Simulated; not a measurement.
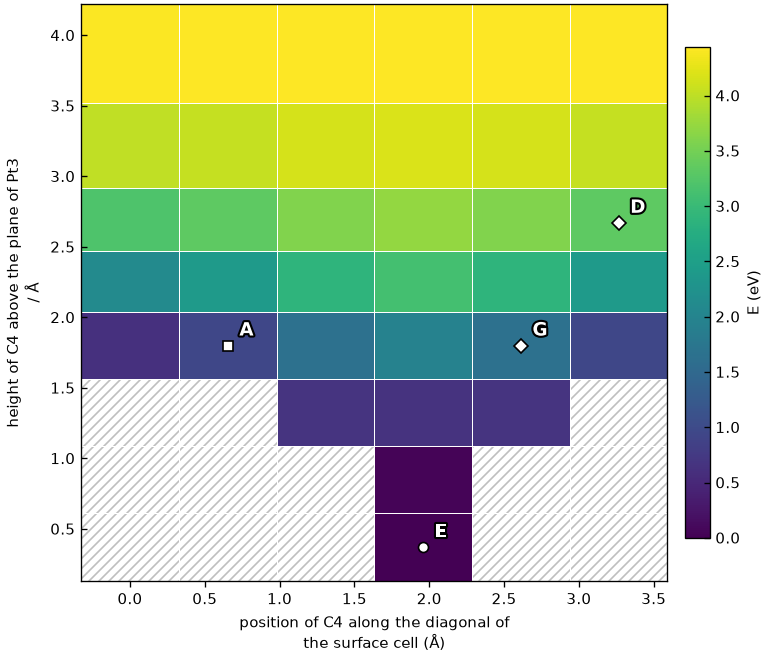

C on a Pt(100) slab cut from the Fm-3m phase, its upper half relaxed before the scan (3 atoms of substrate and one adsorbate in a 1 × 1 cell). C is moved along a line over the surface and along the normal, above a rigid substrate. Coordinates scanned: (1) position of C4 along the diagonal of the surface cell, from above Pt3; (2) height of C4 above the plane of Pt3. Grid: 6 × 8 points; 24 points were computed and 11 follow by symmetry. At 13 points there is no value (left out of the scan, as a rule where atoms come close). Points are written as (first, second). Energies are in eV, from the lowest grid point. Energies and slopes of some neighbouring points disagree (a jump in structure or state, or too coarse a mesh). Level of theory: DFT PBEsol, scalar-relativistic, plane waves, PAW. Settings: cutoff 420 eV, k-mesh 10×10×1, gaussian smearing 0.1 eV, spin-polarised.

In the figure: one coloured cell a grid point, hatched blanks where no value was computed, lettered points.

**Rank the lettered points by energy, lowest first.**

E (0.00 eV), A (0.95 eV), G (1.63 eV), D (3.34 eV).

PAW datasets: the set soft_1.

Time and hardware: the run behind this (4 atoms in its input) took 20 min on one thread of Arm Neoverse V2. Launch command: `dft run input.yaml --threads 1 --pin off --max-ram 3072MiB --backend cpu --events-out ev --progress --plain --runs-dir out`. The host was shared with other jobs. The program was a development build.
